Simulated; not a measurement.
**Band-structure calculation of Ca3AsCl3**

The run: band-structure calculation of Ca3AsCl3 (7 atoms in the cell). Method and program: DFT, r2SCAN, plane waves, PAW, no spin polarisation.

The structure derives from a Materials Project entry. The geometry comes from this level: r2SCAN. Figures and captions count atoms from 1; the log counts them from 0 in places.

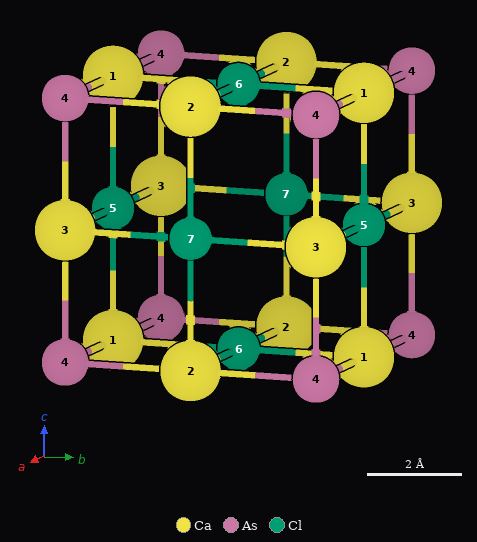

Figure 1. The structure (ball-and-stick view of the cell of the calculation, seen slightly off an axis; atoms are numbered from 1 in the order of the input). An atom can appear more than once, as a periodic image. Near neighbours in the periodic cell (some may lie outside the picture): Ca has 2 As at 2.87 Å and 4 Cl at 2.87 Å; As has 6 Ca at 2.87 Å; Cl has 4 Ca at 2.87 Å.

### Input file
```yaml
crystal:
  lattice:
    - [5.7445602278, 0.0, 0.0]
    - [0.0, 5.7445602278, 0.0]
    - [0.0, 0.0, 5.7445602278]
  atoms:
    - { symbol: Ca, position: [0.5, 0.0, 0.0] }
    - { symbol: Ca, position: [0.0, 0.5, 0.0] }
    - { symbol: Ca, position: [0.0, 0.0, 0.5] }
    - { symbol: As, position: [0.0, 0.0, 0.0] }
    - { symbol: Cl, position: [0.5, 0.0, 0.5] }
    - { symbol: Cl, position: [0.5, 0.5, 0.0] }
    - { symbol: Cl, position: [0.0, 0.5, 0.5] }
kpoints:
  mp_grid: { grid: [4, 4, 4] }
  band_path:
    path: [[0.0, 0.0, 0.0], [0.0, 0.5, 0.0], [0.5, 0.5, 0.0], [0.5, 0.5, 0.5]]
    npoints: 1
hamiltonian:
  xc: r2scan
scf:
  occupations: { method: fixed }
  n_extra_bands: 5
output:
  forces: true
  stress: true
  eigenvalues: true
```

Launched with:
```bash
dft run input.yaml --threads 4 --pin off --max-ram 5529MiB --backend cpu --events-out ev --progress --plain --runs-dir out
```

### Output
```
scf.n_extra_bands = 5 over 33 filled bands (N_el = 66.0): the run solves 38 bands
Engine: dft, aarch64-unknown-linux-gnu
Pseudopotentials: kind: paw
Pseudopotential: Ca, paw, valence charge 10, recommended cutoff 500 eV (meta_gga), Ca.paw
Pseudopotential: As, paw, valence charge 15, recommended cutoff 500 eV (meta_gga), As.paw
Pseudopotential: Cl, paw, valence charge 7, recommended cutoff 500 eV (meta_gga), Cl.paw
Functional definition: r2SCAN
  parameter k0 = 0.174
  parameter k1 = 0.065
  parameter a1 = 4.9479
  exchange = r2scan_x(k0 = k0, k1 = k1, a1 = a1)
  correlation = r2scan_c
Crystal: 7 atoms, lattice volume = 189.570 Å³
Basis set: ecut = 500 eV, 4801 PW (Γ), exchange–correlation on 180×180×180 points (64 copies of the dense FFT grid, shifted against one another)
Bands: 38, of which v1, the nominal top of the filled ones, is band 33 counted from 1 (32 counted from 0)
Symmetry: 48 space group operations
Space group: Pm-3m (ITA 221), of the structure as read, at distance tolerance 5.7e-5 Å
k-points: 10 of 64
Non-local potential: Ca, projectors of the file, l = 0: 3, l = 1: 2, l = 2: 2
Non-local potential: As, projectors of the file, l = 0: 2, l = 1: 2, l = 2: 3, l = 3: 1
Non-local potential: Cl, projectors of the file, l = 0: 2, l = 1: 2, l = 2: 2
PAW form: soft (Blöchl's): semilocal exchange-correlation on the pseudo side does not see the compensation charge
PAW frozen core: Ca, regenerated for the run's functional (the file was generated under x = pbe(κ = 0.804, μ = 0.2195149727645171), c = pbe(β = 0.06672455060314922))
PAW frozen core: As, regenerated for the run's functional (the file was generated under x = pbe(κ = 0.804, μ = 0.2195149727645171), c = pbe(β = 0.06672455060314922))
PAW frozen core: Cl, regenerated for the run's functional (the file was generated under x = pbe(κ = 0.804, μ = 0.2195149727645171), c = pbe(β = 0.06672455060314922))
PAW one-centre angular grid: Ca, 302 points (default); XC on 160 Gauss nodes
PAW one-centre angular grid: As, 590 points (default); XC on 160 Gauss nodes
PAW one-centre angular grid: Cl, 302 points (default); XC on 160 Gauss nodes
Initial density: superposition of atomic densities (neutral atoms: chi_scale 0, normalization atom), corrected by the library's trained network
Initial wavefunctions: pseudopotential atomic-orbital guess
Functional: x = r2scan, c = r2scan; τ floored in thin density (d = 2e-4 eV/Å³)
SCF iter   1: F=—  HF=-13596.257616 eV  |F-HF|=—  |Δ(HF+E_count)|=         —  Δρ=5.47e-3  dr2=7.44e-2  dr2_τ=1.77e-2  ethr=1.77e-3  ⟨swp⟩=6.6  Hψ=1369  notcnv=0  defer=19
preconditioner: auto → Resta (q_TF=auto, 2.288 Å⁻¹)  ε∞=4.0  [insulator: Δε(μ)=2.342 eV  Ē_g=7.906 eV  n_scr=32 (ndim 8)  ℏωp=13.8 eV  f_vac=0.067  ε∞_Penn≈4.0]
SCF iter   2: F=—  HF=-13596.369922 eV  |F-HF|=—  |Δ(HF+E_count)|=   1.12e-1  Δρ=2.57e-3  dr2=1.50e-2  dr2_τ=3.35e-4  ethr=1.13e-4  ⟨swp⟩=3.2  Hψ=821  notcnv=0  defer=27
SCF iter   3: F=—  HF=-13596.366295 eV  |F-HF|=—  |Δ(HF+E_count)|=   3.63e-3  Δρ=7.64e-4  dr2=1.24e-3  dr2_τ=6.23e-5  ethr=2.27e-5  ⟨swp⟩=3.1  Hψ=721  notcnv=0  defer=26
SCF iter   4: F=—  HF=-13596.366201 eV  |F-HF|=—  |Δ(HF+E_count)|=   9.41e-5  Δρ=3.03e-4  dr2=1.98e-4  dr2_τ=1.31e-5  ethr=1.88e-6  ⟨swp⟩=2.2  Hψ=698  notcnv=0  defer=26
SCF iter   5: F=—  HF=-13596.366207 eV  |F-HF|=—  |Δ(HF+E_count)|=   6.05e-6  Δρ=5.43e-5  dr2=1.54e-5  dr2_τ=6.33e-7  ethr=3.00e-7  ⟨swp⟩=2.0  Hψ=500  notcnv=0  defer=27
SCF iter   6: F=—  HF=-13596.366133 eV  |F-HF|=—  |Δ(HF+E_count)|=   7.45e-5  Δρ=1.81e-5  dr2=1.76e-6  dr2_τ=6.93e-8  ethr=2.33e-8  ⟨swp⟩=2.7  Hψ=670  notcnv=0  defer=24
SCF iter   7: F=—  HF=-13596.366133 eV  |F-HF|=—  |Δ(HF+E_count)|=   4.35e-7  Δρ=6.84e-6  dr2=1.76e-7  dr2_τ=1.30e-8  ethr=2.67e-9  ⟨swp⟩=2.0  Hψ=643  notcnv=0  defer=24
SCF iter   8: F=-13596.366133 eV  HF=-13596.366133 eV  |F-HF|=1.14e-8  |Δ(HF+E_count)|=   1.29e-7  Δρ=1.74e-6  dr2=1.02e-8  dr2_τ=6.00e-10  ethr=1.52e-10  ⟨swp⟩=18.8  Hψ=2414  notcnv=0
SCF 1 converged in 8 iterations: F = -13596.366133 eV  dr2 = 1.02e-8
  greatest PAW one-centre occupation: 0.999 electrons in one spin orbital (limit 2), on the As atom at site 3 (counted from 0), in its partial waves of l = 2
```

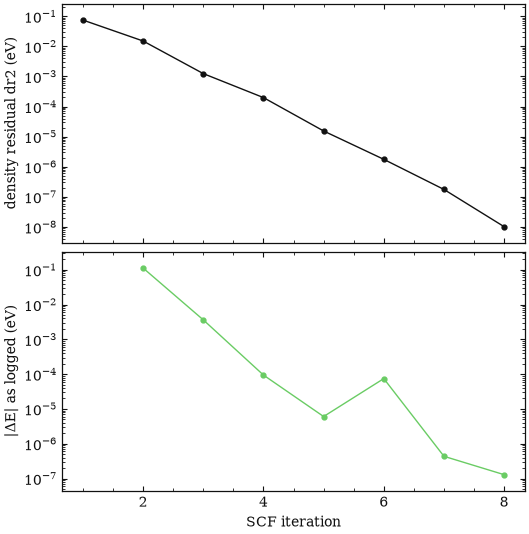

Figure 2. Convergence of the self-consistent field: density residual dr2 and size of the energy change against the SCF iteration. The residual falls at every step.

```
NSCF: frozen V_eff on 4 k-points
SCF converged after 8 iterations
Free energy (F): -13596.366133 eV
Harris-Foulkes:  -13596.366133 eV  (|F-HF|=1.14e-8)
Internal energy: -13596.366133 eV  (E = F + TS)
E sigma→0 (E₀):  -13596.366133 eV
Fermi energy:    5.398924 eV
--- Per-component energies (eV) ---
  E_band       = -834.624840
  E_kinetic    = 1421.884358
  E_local      = -5596.925259  (includes V_loc(G=0)·N_el)
  E_nonlocal   = -396.456953
  E_hartree    = 2350.149872
  E_xc         = -800.072357
  E_vxc        = -1074.398781  (∫ρ·V_xc dr)
  E_paw        = -6438.735813  (= ΣΔE_a)
  E_vpaw       = 50.189573  (= ΣTr[D̂ρ^β])
  E_aug_tail   = 0.000091  (compensation charges beyond the density's cutoff)
  E_vtau       = 60.782250  (kinetic-family band-sum trace: ∫τ·v_τ [+ j·A + Jᵃ·Aᵃ] dr)
  E_ewald      = -4133.681448
  E_core_change = -2.528624  (= ΣΔE_core)
  E_smearing   = -0.000000  (= −TS)
  E_closure    = 0.000000  (closes the sum)
  Σ components = -13596.366133   (vs F -13596.366133, Δ=0.00e0)
--- Forces (eV/Å), atoms counted from 1 ---
  atom   1  Ca    -0.00000000    -0.00000000    -0.00000000
  atom   2  Ca     0.00000000    -0.00000000    -0.00000000
  atom   3  Ca     0.00000000    -0.00000000    -0.00000000
  atom   4  As    -0.00000000     0.00000000     0.00000000
  atom   5  Cl    -0.00000000    -0.00000000     0.00000000
  atom   6  Cl     0.00000000    -0.00000000    -0.00000000
  atom   7  Cl     0.00000000     0.00000000     0.00000000
  max |Σ_I F_I| component: 3.59e-29 eV/Å
--- Stress (GPa, compression-positive) ---
       -0.006037       0.000000       0.000000
        0.000000      -0.006037      -0.000000
        0.000000      -0.000000      -0.006037
  P = ⅓ Tr σ = -0.0060 GPa (-0.060 kbar)
--- Band table (eV; the first three rows and the last of 10) ---
  k-point 0: bands = ["-36.8078", "-36.7982", "-36.7982", "-28.3309", "-28.3309", "-28.3186", "-28.3186", "-28.3186", "-17.0157", "-17.0157", "-17.0157", "-16.9966", "-16.9966", "-16.9966", "-16.8361", "-16.8361", "-16.8361", "-11.1110", "-10.9026", "-10.9026", "-3.9641", "0.7152", "0.7152", "0.7152", "1.2516", "1.2516", "1.2516", "1.9628", "1.9628", "1.9628", "5.3989", "5.3989", "5.3989", "7.5778", "7.5778", "7.5778", "8.6274", "9.6216"]
  k-point 1: bands = ["-36.8065", "-36.7994", "-36.7982", "-28.3314", "-28.3309", "-28.3186", "-28.3186", "-28.3186", "-17.0211", "-17.0120", "-17.0120", "-17.0058", "-16.9982", "-16.9982", "-16.8425", "-16.8381", "-16.8381", "-11.0580", "-10.9154", "-10.8638", "-3.8960", "0.6777", "0.7886", "0.7886", "1.0264", "1.1907", "1.1907", "1.7935", "1.8931", "1.8931", "4.6258", "5.1464", "5.1464", "7.6988", "8.2957", "8.2957", "9.1345", "9.3902"]
  k-point 2: bands = ["-36.8045", "-36.8012", "-36.7982", "-28.3318", "-28.3309", "-28.3186", "-28.3186", "-28.3186", "-17.0267", "-17.0150", "-17.0063", "-17.0063", "-17.0016", "-17.0016", "-16.8487", "-16.8401", "-16.8401", "-10.9726", "-10.9603", "-10.8246", "-3.8265", "0.6547", "0.8165", "0.9200", "0.9200", "1.0693", "1.0693", "1.6288", "1.8274", "1.8274", "4.0382", "4.9612", "4.9612", "7.8559", "9.1288", "9.2611", "9.2611", "9.7528"]
  k-point 9: bands = ["-36.8011", "-36.8011", "-36.8011", "-28.3323", "-28.3323", "-28.3186", "-28.3186", "-28.3186", "-17.0749", "-17.0749", "-17.0749", "-16.9645", "-16.9645", "-16.9645", "-16.9397", "-16.8017", "-16.8017", "-10.8130", "-10.8130", "-10.8130", "-3.4497", "0.1863", "0.1863", "0.1863", "0.6579", "1.0399", "1.0399", "1.0399", "2.1304", "2.1304", "4.1772", "4.1772", "4.1772", "10.0693", "10.0693", "10.0693", "10.1927", "10.6796"]
```

### File bands.tsv
```
# k_distance	band_0	band_1	band_2	band_3	band_4	band_5	band_6	band_7	band_8	band_9	band_10	band_11	band_12	band_13	band_14	band_15	band_16	band_17	band_18	band_19	band_20	band_21	band_22	band_23	band_24	band_25	band_26	band_27	band_28	band_29	band_30	band_31	band_32	band_33	band_34	band_35	band_36	band_37
# fermi_ev = 5.398924
# lock_threshold_ev = 1e-6
# [0, 0, 0] at k_distance = 0.000000
# [0, 0.5, 0] at k_distance = 0.546881
# [0.5, 0.5, 0] at k_distance = 1.093763
# [0.5, 0.5, 0.5] at k_distance = 1.640644
# levels_relative_to = fermi_ev
# free_energy_ev = -13596.366133
# largest_residual_norms_ev = 2.583e-4 2.601e-4 2.983e-4 6.873e-4 7.603e-4 5.838e-4 6.822e-4 7.102e-4 4.573e-4 4.869e-4 5.953e-4 4.904e-4 5.111e-4 5.837e-4 4.273e-4 5.971e-4 7.014e-4 6.196e-4 7.346e-4 1.004e-3 1.664e-3 2.158e-3 2.475e-3 2.087e-3 2.053e-3 5.719e-4 6.166e-4 4.952e-4 1.846e-3 2.074e-3 7.073e-4 6.669e-4 7.609e-4 7.557e-4 1.039e-3 1.188e-3 7.835e-4 7.334e-4
0.000000	-42.206682	-42.197173	-42.197173	-33.729776	-33.729776	-33.717521	-33.717521	-33.717521	-22.414610	-22.414610	-22.414610	-22.395551	-22.395551	-22.395551	-22.235040	-22.235040	-22.235040	-16.509913	-16.301509	-16.301509	-9.363048	-4.683684	-4.683684	-4.683684	-4.147333	-4.147333	-4.147333	-3.436139	-3.436139	-3.436139	0.000000	0.000000	0.000000	2.178896	2.178896	2.178896	3.228468	4.222710
0.546881	-42.203429	-42.200132	-42.197139	-33.730772	-33.729776	-33.717538	-33.717538	-33.717522	-22.425624	-22.413888	-22.405176	-22.405176	-22.400572	-22.400572	-22.247656	-22.239024	-22.239024	-16.371539	-16.359227	-16.223562	-9.225452	-4.744185	-4.582410	-4.478909	-4.478909	-4.329628	-4.329628	-3.770161	-3.571475	-3.571475	-1.360726	-0.437745	-0.437745	2.456950	3.729831	3.862163	3.862163	4.353903
1.093763	-42.200217	-42.200061	-42.200061	-33.731267	-33.730275	-33.717554	-33.717538	-33.717538	-22.474074	-22.419584	-22.419584	-22.400415	-22.400415	-22.363508	-22.293479	-22.243505	-22.200832	-16.290859	-16.290859	-16.213602	-9.058313	-4.962087	-4.822522	-4.822522	-4.330470	-4.330470	-4.329999	-4.275728	-3.808337	-3.234261	-1.284279	-1.284279	-0.831993	4.171868	4.224959	4.224959	4.637471	4.637471
1.640644	-42.199988	-42.199988	-42.199988	-33.731266	-33.731266	-33.717555	-33.717555	-33.717555	-22.473854	-22.473854	-22.473854	-22.363380	-22.363380	-22.363380	-22.338659	-22.200672	-22.200672	-16.211914	-16.211914	-16.211914	-8.848593	-5.212582	-5.212582	-5.212582	-4.741065	-4.359038	-4.359038	-4.359038	-3.268512	-3.268512	-1.221691	-1.221691	-1.221691	4.670374	4.670374	4.670374	4.793781	5.280676
```

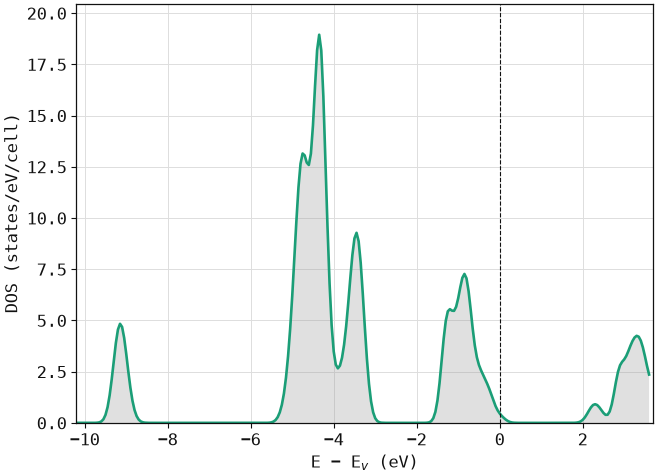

Figure 3. Density of states (the curve is built from the levels of the k mesh with Gaussians 0.3 eV wide, which also blur the band edges), with energies from the valence-band top. There is a gap of 2.18 eV on the k-point mesh. Small ripples come from the finite k-point mesh.

### Key numbers

| quantity | value |
| --- | --- |
| outcome | converged |
| space group (tolerance 0.01 Å) | Pm-3m (221) |
| electrons treated | 66 |
| free energy | −13596.3661 eV |
| Fermi energy | 5.399 eV |
| gap on the k-point mesh | 2.18 eV |
| pressure | −0.01 GPa |
| largest force (length of the vector) | under 0.001 eV/Å |
| hardware | 4 threads of Arm Neoverse V2, 24 GiB of memory available, shared host |
| wall time | 4.7 s (CPU time 18 s) |
| peak memory | 0.9 GiB |
